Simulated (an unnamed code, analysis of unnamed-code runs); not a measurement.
**Where Se_Cl puts its levels in the gap of Li2ZnCl4 (Fd-3m)**

Aim: at which Fermi levels does Se_Cl in Li2ZnCl4 (Fd-3m) change its charge? The model is a cell of 56 host atoms with 1 Cl taken out and 1 Se put in.

Calculated with the unnamed code; place-levels on PBEsol runs: charge-transition levels and formation energies with image-charge correction and potential alignment at the atomic sites; PAW set soft_1.

## (1) The structure

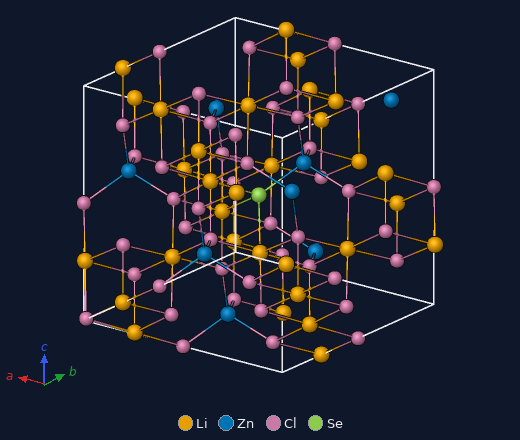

The cell as given, from a free direction (lithium orange, zinc blue, chlorine pink, selenium green). Bonds to atoms that aren't drawn are left out. Some periodic images of atoms are drawn too.

The cell holds 56 atoms: 16 Li, 8 Zn, 31 Cl and 1 Se. Cell: a = 10.232 Å, b = 10.232 Å, c = 10.232 Å, α = 90.0°, β = 90.0°, γ = 90.0°. It derives from Li2ZnCl4 (space group Fd-3m). Nearest the centre at fractional (0.378, 0.622, 0.622): Se26 at 0.00 Å, Zn22 at 2.28 Å, Li1 at 2.52 Å, Li6 at 2.52 Å, Li12 at 2.52 Å, Cl56 at 3.52 Å, Cl51 at 3.52 Å, Cl33 at 3.52 Å.

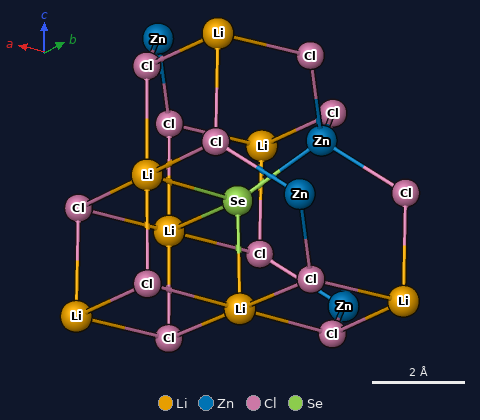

The atoms within 5 Å of the centre.

Known beforehand: the electronic dielectric constant, 3.24, and the static one, 8.04, from a response run on this crystal (DFPT, PBEsol) at that run's own cell.

The cell's shortest repeat is 10.2 Å.

## (2) Charge states

A transition level is the Fermi level at which two charge states cost the same, so each charge needs its own total energy, at its own relaxed structure.

Each atom starts 0.05 Å or so off its site in a random direction: a symmetric start keeps its symmetry, and would miss off-centre moves and Jahn–Teller distortions. Forces are taken at the zone centre alone. The cell holds 1 electron more than the neutral one, with a uniform background that keeps it neutral on the whole.

The sampling was tested on the host first: at the k-points planned (1x1x1 Gamma-centred) its energy lies 0.006 eV an atom from the dense-mesh value, under the bound of 0.02 eV set for this test; that bounds the host's error, not the defect's.

One of the inputs; charge, spin and start change from state to state.

Contents of qm1.relax_smeared/input.yaml:

```yaml
crystal:
  lattice:
    - [10.23227833, 0.0, 0.0]
    - [0.0, 10.23227833, 0.0]
    - [0.0, 0.0, 10.23227833]
  atoms:
    - { symbol: Li, position: [0.375, 0.375, 0.625] }
    - { symbol: Li, position: [0.375, 0.875, 0.125] }
[... 3 atom lines left out ...]
    - { symbol: Li, position: [0.375, 0.625, 0.375] }
[... 5 atom lines left out ...]
    - { symbol: Li, position: [0.625, 0.625, 0.625] }
[... 5 atom lines left out ...]
    - { symbol: Zn, position: [0.0, 0.5, 0.5] }
    - { symbol: Zn, position: [0.5, 0.0, 0.5] }
    - { symbol: Zn, position: [0.5, 0.5, 0.0] }
[... 1 atom line left out ...]
    - { symbol: Zn, position: [0.25, 0.75, 0.75] }
[... 3 atom lines left out ...]
    - { symbol: Cl, position: [0.37837204, 0.62162796, 0.62162796] }
[... 2 atom lines left out ...]
    - { symbol: Cl, position: [0.37162796, 0.37162796, 0.87162796] }
    - { symbol: Cl, position: [0.37162796, 0.87162796, 0.37162796] }
[... 2 atom lines left out ...]
    - { symbol: Cl, position: [0.37837204, 0.37837204, 0.37837204] }
    - { symbol: Cl, position: [0.37837204, 0.87837204, 0.87837204] }
[... 6 atom lines left out ...]
    - { symbol: Cl, position: [0.12837204, 0.37162796, 0.62837204] }
[... 2 atom lines left out ...]
    - { symbol: Cl, position: [0.62837204, 0.87162796, 0.62837204] }
[... 1 atom line left out ...]
    - { symbol: Cl, position: [0.12837204, 0.62837204, 0.37162796] }
[... 1 atom line left out ...]
    - { symbol: Cl, position: [0.62837204, 0.62837204, 0.87162796] }
[... 1 atom line left out ...]
    - { symbol: Cl, position: [0.12162796, 0.87837204, 0.62162796] }
    - { symbol: Cl, position: [0.62162796, 0.37837204, 0.62162796] }
[... 2 atom lines left out ...]
    - { symbol: Cl, position: [0.12162796, 0.62162796, 0.87837204] }
[... 1 atom line left out ...]
    - { symbol: Cl, position: [0.62162796, 0.62162796, 0.37837204] }
  supercell: [1, 1, 1]
  defects: [{ substitution: { at: 25, symbol: Se } }]
total_charge: -1
basis:
  ecutwfc: 420
  xc_grid: 2
hamiltonian:
  xc: pbesol
  pseudopotentials: { kind: paw, paw: { folder: soft_1 }, xc_functional: pbe }
kpoints:
  mp_grid: { grid: [1, 1, 1] }
scf:
  occupations: { method: fermi_dirac, width: 0.01 }
  max_iter: 100
output:
  forces: true
  charged_corrections: { epsilon: 3.24, static_epsilon: 8.04 }
relax:
  f_tol: 0.01
  max_steps: 80
  random_displacement: { amplitude: 0.05, seed: 9895 }
checkpoint:
  write: "../qm1.relax_smeared.run"
  compress: false
  write_wavefunctions: true
  write_every: 100000
```

Command:

```
$ dft run input.yaml --threads 4 --pin off --max-ram 7536MiB --backend cpu --events-out ev --progress --plain --runs-dir out
```

The run of this state that the levels use, under PBEsol:

Contents of qm1.point/input.yaml:

```yaml
crystal:
  checkpoint: "../qm1.relax_smeared.run"
  host: checkpoint
total_charge: -1
basis:
  ecutwfc: 420
  xc_grid: 2
hamiltonian:
  xc: pbesol
  pseudopotentials: { kind: paw, paw: { folder: soft_1 }, xc_functional: pbe }
kpoints:
  mp_grid: { grid: [1, 1, 1] }
scf:
  occupations: { method: fermi_dirac, width: 0.01 }
  max_iter: 100
output:
  forces: true
  eigenvalues: true
  charged_corrections:
    epsilon: 3.24
    static_epsilon: 8.04
    defect_position: [0.378372, 0.621628, 0.621628]
  eigenstates: { localisation: true }
  populations: true
  band_densities: [{ bands: [v1, v1] }, { bands: [c1, c1] }]
  write_density: true
  write_potential: true
  volumetric_format: npy
  elf: true
checkpoint:
  read: "../qm1.relax_smeared.run"
  write: "../qm1.point.run"
  compress: false
  write_wavefunctions: false
  write_every: 100000
```

Relaxations under PBEsol at the zone centre alone; times on 4 threads of Arm Neoverse N1, shared host:

| charge | moment (μB) | occupations | outcome | steps | largest displacement against the far atoms (Å) | time |
| --- | --- | --- | --- | --- | --- | --- |
| −1 | 0 | fermi-dirac | converged | 5 | 0.13 | 59 s |
| 0 | 1 | fermi-dirac | converged | 7 | 0.27 | 2.8 min |

Single points under PBEsol at the zone centre alone; times on 4 threads of Arm Neoverse N1, shared host:

| charge | moment (μB) | occupations | outcome | time |
| --- | --- | --- | --- | --- |
| −1 | 0 | fermi-dirac | converged | 11 s |
| 0 | 1 | fermi-dirac | converged | 29 s |

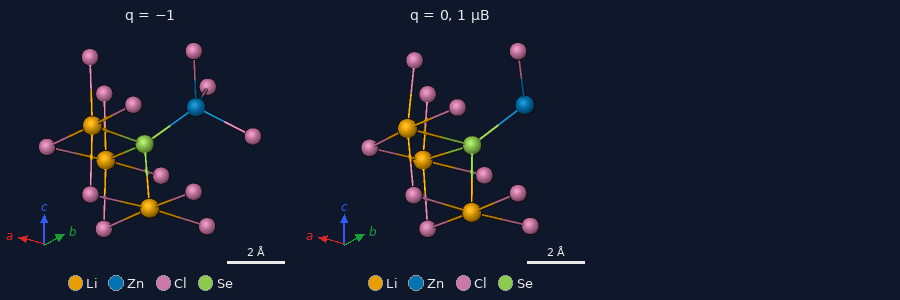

The structures near the centre after relaxation with PBEsol, by charge.

Distances (Å) from Se26 to the nearest atoms after relaxation with PBEsol:

| charge | moment (μB) | 1. | 2. | 3. | 4. | 5. | 6. |
| --- | --- | --- | --- | --- | --- | --- | --- |
| −1 | 0 | Zn 2.26 | Li 2.44 | Li 2.44 | Li 2.44 | Cl 3.49 | Cl 3.50 |
| 0 | 1 | Zn 2.34 | Li 2.58 | Li 2.62 | Li 2.81 | Cl 3.46 | Cl 3.46 |

## (3) place-levels, PBEsol

A charged cell interacts with its images and the background, and its potential has another zero than the host's. place-levels removes the first by a point-charge model, screened by the static dielectric constant since the ions have relaxed around the charge, and the second by comparing potentials at atoms far from the defect.

The host is a run of the defect-free crystal in the same cutoffs, grids and k-points, so that basis and sampling errors cancel in part in the differences. Its band edges come from a run of the primitive cell that searches the zone for them. Chemical potentials are energies per atom of Cl (Cl2 molecule) and Se (trigonal (grey) selenium), run with the same functional and cutoff.

Contents of levels.point.yaml:

```yaml
host:
  run: host.point.run
  levels_from: { run: edges.point.run }
states: [qm1.point.run, q0_M1.point.run]
geometry_from:
  qm1.point.run: qm1.relax_smeared.run
  q0_M1.point.run: q0_M1.relax_smeared.run
  host.point.run: host.relax.run
chemical_potentials:
  Cl:
    energy: -1060.712045
    dataset: "<sha256 of the dataset>"
  Se:
    energy: -5424.216155
    dataset: "<sha256 of the dataset>"
epsilon: 3.24
static_epsilon: 8.04
vertical:
  - { from: qm1.point.run, to: qm1.point_neutral.run }
```

Command:

```
$ dft place-levels levels.point.yaml -- --threads 4 --pin off --max-ram 7536MiB
```

Numbers of over 12 decimals in the logs are rounded to 6 here.

What it wrote:

```text
[... repeated set-up lines and file paths are left out, and long positions are rounded to six places ...]
(0/-1) 2.097 eV above the valence edge, 2.096 eV under the conduction edge
formation energy of charge 0: +3.005 eV with the Fermi level at the valence edge
formation energy of charge -1: +5.102 eV with the Fermi level at the valence edge
vertical -1 to 0: no energy, since no alignment is typed
  the change from vertical[0].from (qm1.point.run) to vertical[0].to (qm1.point_neutral.run): by its potential at epsilon 3.24 it stands at 0.372 0.627 0.626, with an rms radius of about 2.0 Å (1.2 1.2 1.2 Å across the planes of the cell's vectors); [...]
  edges by pbesol of host.levels_from (edges.point.run), its mesh sampled to repeats of 36.18 Å (the valence edge -0.009 eV and the conduction edge -0.003 eV from those of the host's own run), gap 4.193 eV; the host is sampled to repeats of 10.23 Å
  the defect's cells are sampled to repeats of 10.23 Å, like sampling
  charge 0: +0.002 eV for its dipole among its images, +0.000 omitted
  charge -1: -67882.6177 eV with its correction of +0.161 eV, at epsilon 8.04, aligned at sites: +0.0877 eV, mean over 29 atomic sites at or beyond 5.12 Å from the defect at [0.3784, 0.6216, 0.6216], with +0.000000 for the charge's moments and without [...]
  of states[1] (q0_M1.point.run): its only k-point is the zone centre, where a defect's energies can be off by tenths of an eV or more: see "From the zone centre to a mesh" in the quickstart
  of states[0] (qm1.point.run): its only k-point is the zone centre, where a defect's energies can be off by tenths of an eV or more: see "From the zone centre to a mesh" in the quickstart
  of vertical[0].from (qm1.point.run): its only k-point is the zone centre, where a defect's energies can be off by tenths of an eV or more: see "From the zone centre to a mesh" in the quickstart
  vertical[0].to (qm1.point_neutral.run): levels filled in part (TS 0.014 eV): its energy is of no whole electron's
  of vertical[0].to (qm1.point_neutral.run): its only k-point is the zone centre, where a defect's energies can be off by tenths of an eV or more: see "From the zone centre to a mesh" in the quickstart
```

It took 0.36 s on 4 threads of Arm Neoverse N1, shared host.

Levels between the charges placed, in eV above the valence top:

|  | gap (eV) | (0/−1) |
| --- | --- | --- |
| PBEsol | 4.19 | 2.10 |

Corrections by state:

| charge | moment (μB) | image terms and alignment (eV) | band filling (eV) | ε used | over the lowest of its charge, as the program ranks them, band filling apart (eV) |
| --- | --- | --- | --- | --- | --- |
| 0 | 1.0 | 0.002 | - | - | 0.000 |
| −1 | 0.0 | 0.161 | - | 8.04 | 0.000 |

The charged structures listed were also run neutral, and place-levels reads from each pair, by the potential or the spins, how wide the charge is by which they differ; that can be the carrier of either run.

| charge | rms radius (Å) | spread where it is widest against the cell (Å) | wide from (Å) | reading |
| --- | --- | --- | --- | --- |
| −1 | 2.0 | 1.16 | 1.77 | narrow |

The neutral runs of these pairs need not share the spin of the lowest neutral state, and very wide values only mean spread over the cell.

From the program's caveats on the states, each cut to its opening words:

- charge 0 (1 μB), −1: its only k-point is the zone centre, where a defect's energies can be off by tenths of an eV or more

Chemical potentials of the elements' reference phases, run alike. Formation energies (elemental references), with the Fermi level at the valence top and at the conduction bottom (gap 4.19 eV):

| charge | at valence top (eV) | at conduction bottom (eV) | correction included (eV) |
| --- | --- | --- | --- |
| 0 | 3.01 | 3.01 | 0.00 |
| −1 | 5.10 | 0.91 | 0.16 |

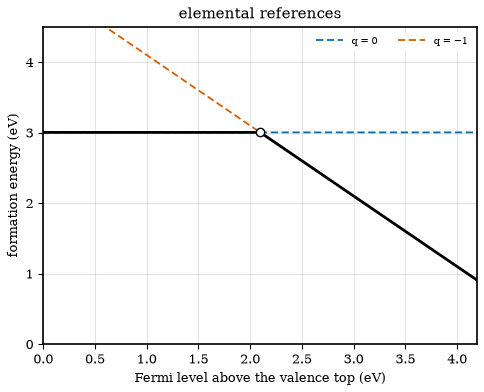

Formation energy against Fermi level; the thick line follows the lowest charge state and circles mark the transition levels.

The charge transition levels (eV, zero at the valence-band top of the host):

|  | conduction bottom | valence top |
| --- | --- | --- |
| Se_Cl | 4.19 | 0.00 |

|  | level | energy (eV) |
| --- | --- | --- |
| Se_Cl | (0/−1) | 2.10 |

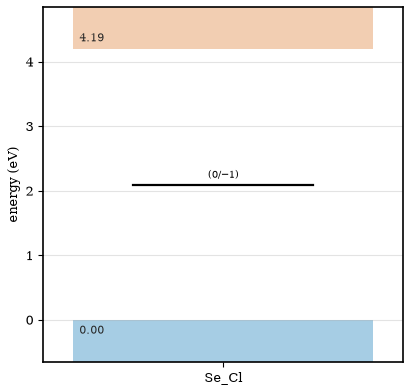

Charge transition levels. Shaded: valence and conduction bands.

## (4) Results

| Quantity | Value |
| --- | --- |
| gap of the host | 4.19 eV (PBEsol) |
| level (0/minus 1) | 2.10 eV above the valence top |
| lowest of the charges placed, just above the valence top (0.02 eV) | 0 |
| lowest of the charges placed, just below the conduction bottom (0.02 eV) | −1 |
| lowest formation energy at mid-gap of the charges run, elemental references | 3.01 eV |

**Reading.** Of the charges placed (−1 and 0), the lowest changes at 2.10 eV (0/−1) above the valence top, in a gap of 4.19 eV. Charges above 0 and below −1 were not placed, so these runs say nothing of levels that involve them. States placed: 0 at 1 μB; −1 at 0 μB. Other spin states or structures, where not listed, weren't placed. Se is taken at its element; compounds, which aren't counted here, bound the chemical potentials and would shift these formation energies. Limits: sampling at the zone centre alone can move energies of charged and open-shell states by tenths of an eV or more in cells of this size; PBEsol makes the gap too small and tends to spread out bound carriers; where a gas molecule sets a chemical potential or the host's formation energy, its binding is uncorrected.

[Logs are printed without paths, hosts, clocks, repeated set-up lines and the standing remarks that a program may print on its own settings, such as how far it seeks lower states.]

[Hosts, paths, dates, database ids (printed as entryN), source tags and the programs' standing remarks are cut or masked in the printed files.]

[Where a table of states has a column of steps, it counts the stored structures, which are thinned; the runs took as many ionic steps or more.]

[A defect's name tells the site on which it was built; relaxed atoms can leave that site.]

[For some hosts the program warned that the k-mesh of the response run may be too coarse for force constants and the static dielectric constant; such warnings are not shown here.]
